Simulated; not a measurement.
A Fermi-surface calculation for PaRh3 (space group Pm-3m, No. 221).

```xyz
4
Lattice="4.0370 0.0000 0.0000 0.0000 4.0370 0.0000 0.0000 0.0000 4.0370" Properties=species:S:1:pos:R:3 pbc="T T T"
Pa    0.0000    0.0000    0.0000
Rh    0.0000    2.0185    2.0185
Rh    2.0185    0.0000    2.0185
Rh    2.0185    2.0185    0.0000
```

All numbers here come from DFT LDA, scalar-relativistic, plane waves, PAW; levels and slopes on a dense k mesh at the converged density. No spin polarisation. Mesh 30×30×30, interpolated with the band slopes. Cell and positions as given, without relaxation (residual pressure −11 GPa). Sheets, masses and frequencies are those of this strained cell.

Five bands cross the Fermi level; this is a three-dimensional metal. The density of states at the Fermi level is 3.3 states/eV per primitive cell. The intraband plasma frequency is 5.4 eV in all directions.

Band 29: one hole pocket centred at Γ (0.24 % of the zone); weight almost wholly on Rh.
Band 30: one hole pocket centred at Γ (1.0 % of the zone) and one hole pocket centred at R (0.37 % of the zone).
Band 31: one hole pocket centred at Γ (1.1 % of the zone) and one hole pocket centred at R (0.46 % of the zone).
Band 32: one hole pocket centred at Γ (17 % of the zone) and one hole pocket centred at R (12 % of the zone).
Band 33: three electron pockets centred at M (each 11 % of the zone); weight Rh (95 %).
A pocket cut by a face of the zone is counted once with the part on the opposite face.
Weights are shares of the states' density in the atoms' Voronoi cells.

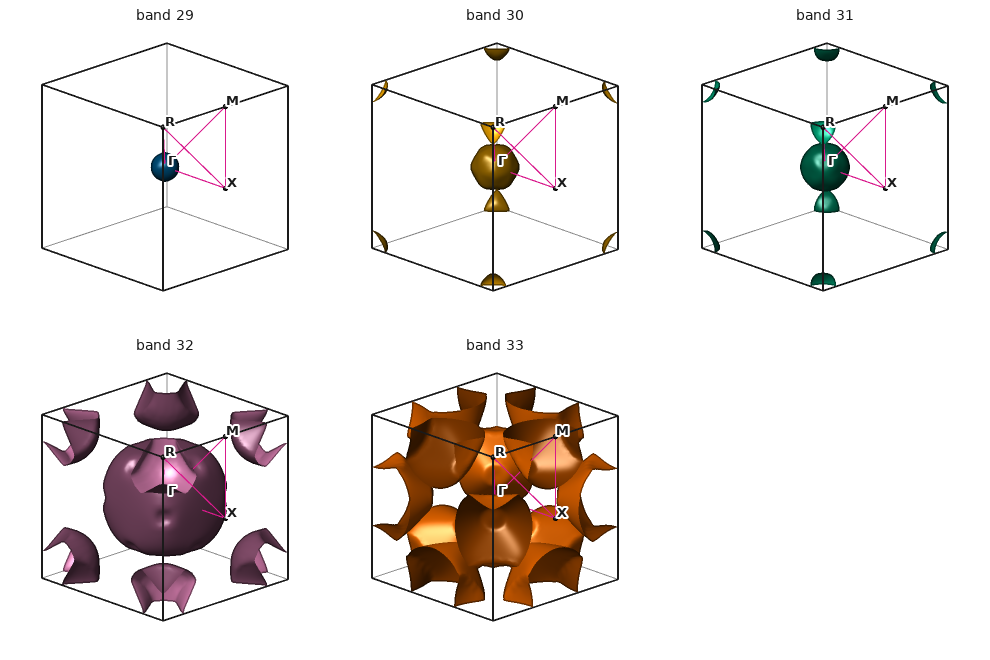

Each panel holds one band. The brighter face of a sheet looks towards empty states.

Spin-orbit coupling is left out; with Pa and Rh it can split, shift or remove sheets. Necks and pockets thinner than about two mesh steps aren't resolved, so separate pockets may in truth be joined.

The run (self-consistency and the dense mesh) took 78 s on 1 thread of Arm Neoverse V2, with other jobs on the host, peak memory 1 GiB.
